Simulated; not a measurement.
# Changed inputs in constrained RPA: NaVS2 (R-3m)

What does U in NaVS2 (R-3m) depend on besides the window?

Main program and level: unnamed code; constrained RPA on LDA, plane waves, PAW.

## (1) The structure

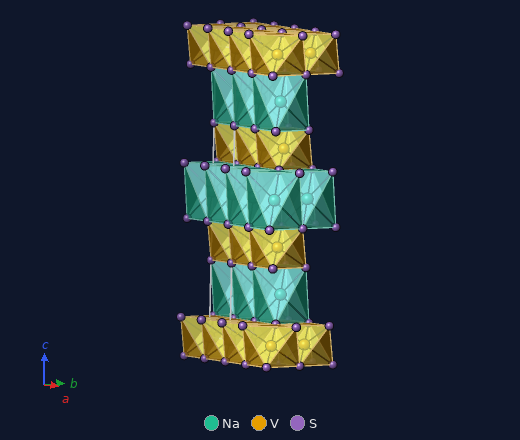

The starting structure, seen slightly off an axis (sodium teal, vanadium orange, sulfur purple). 3×1×1 cells are drawn. This picture shows the conventional cell, with its axes. Some periodic images of atoms are drawn too.

The cell and positions are those that the Materials Project relaxed with its own functionals (PBE, PBE+U or r2SCAN), kept fixed. The default PAW set here is soft_2. Its files were made with PBE.

## (2) Base: V t2g, bands v1 to c2, 6×6×6 mesh, medium accuracy

Constrained RPA screens the interaction with every transition except those inside the target bands, which a later many-body model would treat itself.

input.yaml

```yaml
crystal:
  lattice:
    - [-2.88209304, -2.88209304, -5.42668893]
    - [-2.88209304, -5.42668893, -2.88209304]
    - [-5.42668893, -2.88209304, -2.88209304]
  atoms:
    - { symbol: Na, position: [0.5, 0.5, 0.5] }
    - { symbol: V, position: [0.0, 0.0, 0.0] }
    - { symbol: S, position: [0.26437887, 0.26437887, 0.26437887] }
    - { symbol: S, position: [0.73562113, 0.73562113, 0.73562113] }
kpoints:
  mp_grid: { grid: [12, 12, 12] }
hamiltonian:
  xc: lda
scf:
  occupations: { method: gaussian, width: 0.08 }
  n_extra_bands: 19
  max_iter: 150
output:
  crpa:
    kmesh: [6, 6, 6]
    target_bands: [v1, c2]
    projections: [{ species: V, l: d, shell: 3, orbitals: [dxz, dyz, dxy] }]
  local_orbitals:
    kmesh: [6, 6, 6]
    orbitals: [{ species: V, l: d, shell: 3, orbitals: [dxz, dyz, dxy] }]
    window: { bands: [v1, c2] }
    seedname: lo
```

Launch:

```sh
> dft run input.yaml --threads 4 --pin off --max-ram 9216MiB --backend cpu --events-out ev --progress --plain --runs-dir out
```

Numbers of over 12 decimals in the logs are rounded to 6 here.

What it wrote:

```text
scf.n_extra_bands = 19 over 17 filled bands (N_el = 34.0): the run solves 36 bands
Engine: dft, aarch64-unknown-linux-gnu
Pseudopotentials: kind: paw
Pseudopotential: Na, paw, valence charge 9, recommended cutoff 420 eV (normal), Na.paw
Pseudopotential: V, paw, valence charge 13, recommended cutoff 420 eV (normal), V.paw
Pseudopotential: S, paw, valence charge 6, recommended cutoff 420 eV (normal), S.paw
Functional definition: SPW92
  exchange = slater_x
  correlation = pw_c
Crystal: 4 atoms, lattice volume = 72.461 Å³
Basis set: ecut = 420 eV, 1407 PW (Γ)
Bands: 36, of which v1, the nominal top of the filled ones, is band 17 counted from 1 (16 counted from 0)
Symmetry: 12 space group operations
Space group: R-3m (ITA 166), of the structure as read, at distance tolerance 4.2e-5 Å
k-points: 189 of 1728
Non-local potential: Na, projectors of the file, l = 0: 3, l = 1: 2, l = 2: 1
Non-local potential: V, projectors of the file, l = 0: 3, l = 1: 2, l = 2: 3, l = 3: 1
Non-local potential: S, projectors of the file, l = 0: 2, l = 1: 2, l = 2: 2
PAW form: soft (Blöchl's): semilocal exchange-correlation on the pseudo side does not see the compensation charge
PAW frozen core: Na, regenerated for the run's functional, and the local potential with it (the file was generated under x = pbe(κ = 0.804, μ = 0.219515), c = pbe(β = 0.066725))
PAW frozen core: V, regenerated for the run's functional, and the local potential with it (the file was generated under x = pbe(κ = 0.804, μ = 0.219515), c = pbe(β = 0.066725))
PAW frozen core: S, regenerated for the run's functional, and the local potential with it (the file was generated under x = pbe(κ = 0.804, μ = 0.219515), c = pbe(β = 0.066725))
PAW one-centre angular grid: Na, 110 points (default); XC on 64 Gauss nodes
PAW one-centre angular grid: V, 590 points (default); XC on 64 Gauss nodes
PAW one-centre angular grid: S, 110 points (default); XC on 64 Gauss nodes
Initial density: superposition of atomic densities (neutral atoms: chi_scale 0, normalization atom), corrected by the library's trained network
Initial wavefunctions: pseudopotential atomic-orbital guess
Functional: x = slater, c = lda
SCF iter   1: F=—  HF=-6069.985151 eV  |F-HF|=—  |Δ(HF+E_count)|=         —  Δρ=9.20e-3  dr2=4.38e-2  ethr=1.77e-3  ⟨swp⟩=5.0  Hψ=29237  notcnv=0  defer=1210
preconditioner: auto → Kerker (q_TF=auto, 2.405 Å⁻¹)  [metal: Δε(μ)=0.006 eV  Ē_g=13.669 eV  σ=0.080 eV  W_gap=0.04  n_scr=22 (ndim 8)  ℏωp=18.5 eV  f_vac=0.008  D(μ)=2.79/eV (n_scr^D=28)]
SCF iter   2: F=—  HF=-6069.973918 eV  |F-HF|=—  |Δ(HF+E_count)|=   1.12e-2  Δρ=4.02e-3  dr2=1.44e-2  ethr=1.29e-4  ⟨swp⟩=1.8  Hψ=8607  notcnv=0  defer=1533
[...]
SCF 1 converged in 9 iterations: F = -6069.970397 eV  dr2 = 7.30e-9
[...]
NSCF: frozen V_eff on 35 k-points
NSCF: frozen V_eff on 32 k-points
[...]
cRPA screening: q 1/216
cRPA screening: q 2/216
cRPA screening: q 8/216 (q-point 3)
cRPA screening: q 14/216 (q-point 4)
cRPA screening: q 17/216 (q-point 8)
cRPA screening: q 23/216 (q-point 9)
cRPA screening: q 35/216 (q-point 10)
cRPA screening: q 47/216 (q-point 11)
cRPA screening: q 59/216 (q-point 12)
cRPA screening: q 65/216 (q-point 15)
[...]
cRPA screening: q 198/216 (q-point 89)
cRPA screening: q 204/216 (q-point 94)
cRPA screening: q 210/216 (q-point 95)
cRPA screening: q 216/216 (q-point 130)
SCF converged after 9 iterations
Free energy (F): -6069.970397 eV
Harris-Foulkes:  -6069.970397 eV  (|F-HF|=2.08e-9)
Internal energy: -6069.961248 eV  (E = F + TS)
E sigma→0 (E₀):  -6069.965823 eV
Entropy (-TS):   -0.009149 eV (-2.287 meV/atom)
Fermi energy:    7.849794 eV
--- Per-component energies (eV) ---
  E_band       = -435.593771
  E_kinetic    = 668.193864
  E_local      = -2906.256220  (includes V_loc(G=0)·N_el)
  E_nonlocal   = 134.161111
  E_hartree    = 1152.947108
  E_xc         = -359.376083
  E_vxc        = -389.188528  (∫ρ·V_xc dr)
  E_paw        = -2443.011295  (= ΣΔE_a)
  E_vpaw       = -248.398041  (= ΣTr[D̂ρ^β])
  E_aug_tail   = 0.000268  (compensation charges beyond the density's cutoff)
  E_ewald      = -2317.413435
  E_core_change = 0.793435  (= ΣΔE_core)
  E_smearing   = -0.009149  (= −TS)
  E_closure    = 0.000000  (closes the sum)
  Σ components = -6069.970397   (vs F -6069.970397, Δ=0.00e0)
--- Band table (eV; the first three rows and the last of 189) ---
  k-point 0: bands = [... 13 lower, 6.1823, 6.7123, 6.7123, 7.4631, 7.4631, 7.9605, 10.0229, 10.0229, ... 15 higher]
  k-point 1: bands = [... 13 lower, 6.1582, 6.2674, 6.4491, 7.5804, 7.6956, 8.0357, 9.7378, 9.9602, ... 15 higher]
  k-point 2: bands = [... 13 lower, 5.1597, 6.0279, 6.2957, 7.5828, 8.0031, 8.2171, 9.3493, 9.8486, ... 15 higher]
  k-point 188: bands = [... 13 lower, 4.6022, 6.6284, 6.6284, 7.4691, 7.4691, 8.2520, 10.1135, 10.1135, ... 15 higher]
--- cRPA (band scheme, projected local orbitals): target bands 17..19 (1-based), 3 Wannier function(s), 6×6×6 mesh, 38 bands' worth read of 43 solved, ecut_chi 136.0 eV, v(q+G=0) probe_charge, pair densities all_electron ---
  bands read: the sum over 38 bands ends inside a degenerate multiplet in 3 slots, whose members it reads at an even weight; the widest, k=86: bands 38 to 39 (counted from 1) at 1/2 each
  χ-basis size per q: N_G = 250..273
  window electrons = 2.0000, filled by tetrahedron_uncorrected; constrained ε̄⁻¹(q = 0, 0) head = 0.139167; min gauge Gram eig = 0.7169
  Kanamori averages over each shell's own Wannier functions (sites counted from 0, functions from 1):
    Site 1, 3D, 3 of 5 d orbitals (Wannier functions 1, 2, 3; wannier90's mr 2, 3, 5):
      screened: U = 2.2492 eV, U' = 1.5132 eV, J = 0.3536 eV
      screened, to within: U = 5.8e-3 eV, U' = 5.8e-3 eV, J = 7.6e-4 eV
      bare: V = 14.4039 eV, V' = 13.3708 eV, J = 0.4955 eV
  Hermiticity witness max|P − P†| over intra, direct and exchange elements: 5.33e-15 eV (screened), 2.90e-24 eV (bare)
  Reality witness max|Im| over intra, direct and exchange elements: 2.21e-20 eV (screened), 2.09e-19 eV (bare)
```

The job ended after 8.2 min (4 threads of Arm Neoverse V2, shared host; peak memory 0.84 GiB).

Numbers from this step:

| Item | Value |
| --- | --- |
| U | 2.249 eV |
| U prime (inter-orbital) | 1.513 eV |
| J | 0.3536 eV |
| bare V | 14.40 eV |
| bare J | 0.4955 eV |
| stated bound on U | 0.005732 eV |
| U over bare V | 0.1562 |
| electrons in the window | 2.000 |
| head of the constrained inverse dielectric matrix | 0.1392 |
| least eigenvalue of the projection's overlap | 0.7169 |
| target functions | 3 |
| bands in the sums | 38 |
| r.m.s. miss of the model bands | 0.02100 eV |
| width of the target bands | 1.411 eV |
| weight of the projected orbitals in the window | 0.8771 |

On the V t2g shell, screening brings the on-site interaction from 14.4 eV down to U = 2.25 eV.

## (3) Changed: 4×4×4 mesh

Changes to input.yaml since step 2:

```diff
@@ -20,9 +20,4 @@
   crpa:
-    kmesh: [6, 6, 6]
+    kmesh: [4, 4, 4]
     target_bands: [v1, c2]
     projections: [{ species: V, l: d, shell: 3, orbitals: [dxz, dyz, dxy] }]
-  local_orbitals:
-    kmesh: [6, 6, 6]
-    orbitals: [{ species: V, l: d, shell: 3, orbitals: [dxz, dyz, dxy] }]
-    window: { bands: [v1, c2] }
-    seedname: lo
```

What it wrote:

```text
[...]
Crystal: 4 atoms, lattice volume = 72.461 Å³
Basis set: ecut = 420 eV, 1407 PW (Γ)
Bands: 36, of which v1, the nominal top of the filled ones, is band 17 counted from 1 (16 counted from 0)
[... 1 set-up line as in the run before ...]
[...]
k-points: 189 of 1728
[...]
SCF iter   1: F=—  HF=-6069.985151 eV  |F-HF|=—  |Δ(HF+E_count)|=         —  Δρ=9.20e-3  dr2=4.38e-2  ethr=1.77e-3  ⟨swp⟩=5.0  Hψ=29237  notcnv=0  defer=1210
[...]
SCF iter   9: F=-6069.970397 eV  HF=-6069.970397 eV  |F-HF|=2.08e-9  |Δ(HF+E_count)|=   2.33e-9  Δρ=2.41e-6  dr2=7.30e-9  ethr=2.94e-10  ⟨swp⟩=7.9  Hψ=26059  notcnv=0
SCF 1 converged in 9 iterations: F = -6069.970397 eV  dr2 = 7.30e-9
[...]
NSCF: frozen V_eff on 13 k-points
[...]
cRPA screening: q 1/64
cRPA screening: q 2/64
cRPA screening: q 8/64 (q-point 3)
cRPA screening: q 11/64 (q-point 6)
cRPA screening: q 17/64 (q-point 7)
cRPA screening: q 29/64 (q-point 8)
cRPA screening: q 35/64 (q-point 11)
cRPA screening: q 38/64 (q-point 22)
cRPA screening: q 40/64 (q-point 23)
cRPA screening: q 46/64 (q-point 24)
cRPA screening: q 52/64 (q-point 27)
cRPA screening: q 58/64 (q-point 28)
cRPA screening: q 64/64 (q-point 43)
SCF converged after 9 iterations
Free energy (F): -6069.970397 eV
[...]
Internal energy: -6069.961248 eV  (E = F + TS)
E sigma→0 (E₀):  -6069.965823 eV
Entropy (-TS):   -0.009149 eV (-2.287 meV/atom)
Fermi energy:    7.849794 eV
[...]
--- Band table (eV; the first three rows and the last of 189) ---
  k-point 0: bands = [... 13 lower, 6.1823, 6.7123, 6.7123, 7.4631, 7.4631, 7.9605, 10.0229, 10.0229, ... 15 higher]
  k-point 1: bands = [... 13 lower, 6.1582, 6.2674, 6.4491, 7.5804, 7.6956, 8.0357, 9.7378, 9.9602, ... 15 higher]
  k-point 2: bands = [... 13 lower, 5.1597, 6.0279, 6.2957, 7.5828, 8.0031, 8.2171, 9.3493, 9.8486, ... 15 higher]
  k-point 188: bands = [... 13 lower, 4.6022, 6.6284, 6.6284, 7.4691, 7.4691, 8.2520, 10.1135, 10.1135, ... 15 higher]
[...]
χ-basis size per q: N_G = 250..278
[...]
Site 1, 3D, 3 of 5 d orbitals (Wannier functions 1, 2, 3; wannier90's mr 2, 3, 5):
      screened: U = 2.2590 eV, U' = 1.5231 eV, J = 0.3533 eV
      screened, to within: U = 5.8e-3 eV, U' = 5.8e-3 eV, J = 7.5e-4 eV
      bare: V = 14.4409 eV, V' = 13.4069 eV, J = 0.4944 eV
[...]
```

Wall time 63 s (4 threads); peak memory 0.68 GiB.

This step gave:

| Quantity | Value |
| --- | --- |
| U | 2.259 eV |
| U prime (inter-orbital) | 1.523 eV |
| J | 0.3533 eV |
| bare V | 14.44 eV |
| bare J | 0.4944 eV |
| stated bound on U | 0.005795 eV |
| U over bare V | 0.1564 |
| electrons in the window | 2.000 |
| head of the constrained inverse dielectric matrix | 0.1289 |
| least eigenvalue of the projection's overlap | 0.7094 |
| target functions | 3 |
| bands in the sums | 38 |
| width of the target bands | 1.411 eV |
| weight of the projected orbitals in the window | 0.8771 |

On the V t2g shell, screening brings the on-site interaction from 14.4 eV down to U = 2.26 eV.

## (4) Changed: 2×2×2 mesh

Changes to input.yaml since step 3:

```diff
@@ -20,3 +20,3 @@
   crpa:
-    kmesh: [4, 4, 4]
+    kmesh: [2, 2, 2]
     target_bands: [v1, c2]
```

What it wrote:

```text
[...]
Crystal: 4 atoms, lattice volume = 72.461 Å³
Basis set: ecut = 420 eV, 1407 PW (Γ)
Bands: 36, of which v1, the nominal top of the filled ones, is band 17 counted from 1 (16 counted from 0)
[... 1 set-up line as in the run before ...]
[...]
k-points: 189 of 1728
[...]
k-point 188: bands = [... 13 lower, 4.6022, 6.6284, 6.6284, 7.4691, 7.4691, 8.2520, 10.1135, 10.1135, ... 15 higher]
[...]
χ-basis size per q: N_G = 250..265
[...]
Site 1, 3D, 3 of 5 d orbitals (Wannier functions 1, 2, 3; wannier90's mr 2, 3, 5):
      screened: U = 2.2342 eV, U' = 1.4501 eV, J = 0.3669 eV
      screened, to within: U = 6.7e-3 eV, U' = 6.7e-3 eV, J = 7.2e-4 eV
      bare: V = 15.0633 eV, V' = 13.9368 eV, J = 0.5012 eV
[...]
[key lines of the parts left out:]
SCF converged after 9 iterations
Free energy (F): -6069.970397 eV
Fermi energy:    7.849794 eV
```

It took 9.2 s on 4 threads; peak memory 0.68 GiB; 34 s of CPU time.

Numbers from this step:

- U: 2.234 eV
- U prime (inter-orbital): 1.450 eV
- J: 0.3669 eV
- bare V: 15.06 eV
- bare J: 0.5012 eV
- stated bound on U: 0.006697 eV
- U over bare V: 0.1483
- electrons in the window: 2.000
- head of the constrained inverse dielectric matrix: 0.06020
- least eigenvalue of the projection's overlap: 0.7467
- target functions: 3
- bands in the sums: 38
- width of the target bands: 1.411 eV
- weight of the projected orbitals in the window: 0.8771

On the V t2g shell, screening brings the on-site interaction from 15.1 eV down to U = 2.23 eV.

## (5) Changed: a keyword of another program

Changes to input.yaml since step 4:

```diff
@@ -20,4 +20,5 @@
   crpa:
-    kmesh: [2, 2, 2]
+    kmesh: [6, 6, 6]
     target_bands: [v1, c2]
     projections: [{ species: V, l: d, shell: 3, orbitals: [dxz, dyz, dxy] }]
+    LDISENTANGLED: 1
```

What it wrote:

```text
Error: YAML parse error: error: line 24 column 5: unknown field `LDISENTANGLED`, expected one of accuracy, bounded_pairs, pair_densities, n_empty_bands, n_guard_bands, ecut_chi, kmesh, target_bands, projections
  --> <input>:24:5
   |
22 |     target_bands: [v1, c2]
23 |     projections: [{ species: V, l: d, shell: 3, orbitals: [dxz, dyz, …
24 |     LDISENTANGLED: 1
   |     ^ unknown field `LDISENTANGLED`, expected one of accuracy, bounded_pairs, pair_densities, n_empty_bands, n_guard_bands, ecut_chi, kmesh, target_bands, projections
```

It took 0.02 s on 4 threads; peak memory 0.023 GiB.

The program refused the input before any cycle.

The program's message: “Error: YAML parse error: error: line 24 column 5: unknown field `LDISENTANGLED`, expected one of accuracy, bounded_pairs, pair_densities, n_empty_bands, n_guard_bands, ecut_chi, kmesh, target_bands, p …”

The fault put into this input: a keyword of another program.

## (6) Changed: volume +3 %

The cell differs from the one that the last finished run ended in (a 6.787 → 6.854 Å, b 6.787 → 6.854 Å, c 6.787 → 6.854 Å).

Changes to input.yaml since step 5:

```diff
@@ -2,5 +2,5 @@
   lattice:
-    - [-2.88209304, -2.88209304, -5.42668893]
-    - [-2.88209304, -5.42668893, -2.88209304]
-    - [-5.42668893, -2.88209304, -2.88209304]
+    - [-2.9106304706, -2.9106304706, -5.4804220179]
+    - [-2.9106304706, -5.4804220179, -2.9106304706]
+    - [-5.4804220179, -2.9106304706, -2.9106304706]
   atoms:
@@ -23,2 +23,6 @@
     projections: [{ species: V, l: d, shell: 3, orbitals: [dxz, dyz, dxy] }]
-    LDISENTANGLED: 1
+  local_orbitals:
+    kmesh: [6, 6, 6]
+    orbitals: [{ species: V, l: d, shell: 3, orbitals: [dxz, dyz, dxy] }]
+    window: { bands: [v1, c2] }
+    seedname: lo
```

What it wrote:

```text
[...]
Crystal: 4 atoms, lattice volume = 74.634 Å³
Basis set: ecut = 420 eV, 1443 PW (Γ)
Bands: 36, of which v1, the nominal top of the filled ones, is band 17 counted from 1 (16 counted from 0)
[... 1 set-up line as in the run before ...]
[...]
k-points: 189 of 1728
[...]
k-point 188: bands = [... 13 lower, 4.3072, 6.2669, 6.2669, 7.1304, 7.1304, 7.8612, 9.6555, 9.6555, ... 15 higher]
[...]
χ-basis size per q: N_G = 256..280
[...]
Site 1, 3D, 3 of 5 d orbitals (Wannier functions 1, 2, 3; wannier90's mr 2, 3, 5):
      screened: U = 2.2566 eV, U' = 1.5107 eV, J = 0.3583 eV
      screened, to within: U = 6.0e-3 eV, U' = 6.0e-3 eV, J = 8.0e-4 eV
      bare: V = 14.5513 eV, V' = 13.5057 eV, J = 0.5029 eV
[...]
[key lines of the parts left out:]
SCF converged after 9 iterations
Free energy (F): -6069.826411 eV
Fermi energy:    7.489836 eV
```

It took 8.2 min on 4 threads; peak memory 0.85 GiB; 32 min of CPU time.

This step gave:

- U: 2.257 eV
- U prime (inter-orbital): 1.511 eV
- J: 0.3583 eV
- bare V: 14.55 eV
- bare J: 0.5029 eV
- stated bound on U: 0.005926 eV
- U over bare V: 0.1551
- electrons in the window: 2.000
- head of the constrained inverse dielectric matrix: 0.1397
- least eigenvalue of the projection's overlap: 0.7264
- target functions: 3
- bands in the sums: 38
- r.m.s. miss of the model bands: 0.01930 eV
- width of the target bands: 1.328 eV
- weight of the projected orbitals in the window: 0.8824

On the V t2g shell, screening brings the on-site interaction from 14.6 eV down to U = 2.26 eV.

## (7) Side by side

Times are wall times on 4 threads of Arm Neoverse V2, shared host, good to a factor of about two.

| run | bare V (eV) | U (eV) | J (eV) | bound on U (eV) | width (eV) | time |
| --- | --- | --- | --- | --- | --- | --- |
| target window | 14.40 | 2.249 | 0.354 | 0.0057 | 1.41 | 8.2 min |
| 4×4×4 mesh | 14.44 | 2.259 | 0.353 | 0.0058 | 1.41 | 63 s |
| 2×2×2 mesh | 15.06 | 2.234 | 0.367 | 0.0067 | 1.41 | 9.2 s |
| volume +3 % | 14.55 | 2.257 | 0.358 | 0.0059 | 1.33 | 8.2 min |

## (8) Summary of results

- target window: U 2.25 eV, J 0.35 eV
- 4×4×4 mesh: U 2.26 eV, J 0.35 eV
- 2×2×2 mesh: U 2.23 eV, J 0.37 eV
- volume +3 %: U 2.26 eV, J 0.36 eV

In words: 4×4×4 mesh moves U by +0.01 eV (within the solver's bounds, for the mean over orbitals) at 0.13 times the time. 2×2×2 mesh moves U by −0.02 eV at 0.019 times the time. Volume +3 % moves U by +0.01 eV (within the solver's bounds, for the mean over orbitals). The printed bound covers the solver alone, not the mesh, and no denser mesh than the base was run. The parent state is non-magnetic and the interaction static (zero frequency); U depends on the window and the orbitals, so it belongs to this model alone.

[Paths, hosts, dates, memory and timing lines, banners, echoed tables and standing remarks are left out of the program output.]

[Logs are printed without paths, hosts, clocks, repeated set-up lines and the standing remarks that a program may print on its own settings, such as how far it seeks lower states.]

[Runs of the session that timed out or met a known fault of the program may be left out.]

[Hosts, paths, dates, database ids (printed as entryN), source tags and the programs' standing remarks are cut or masked in the printed files.]
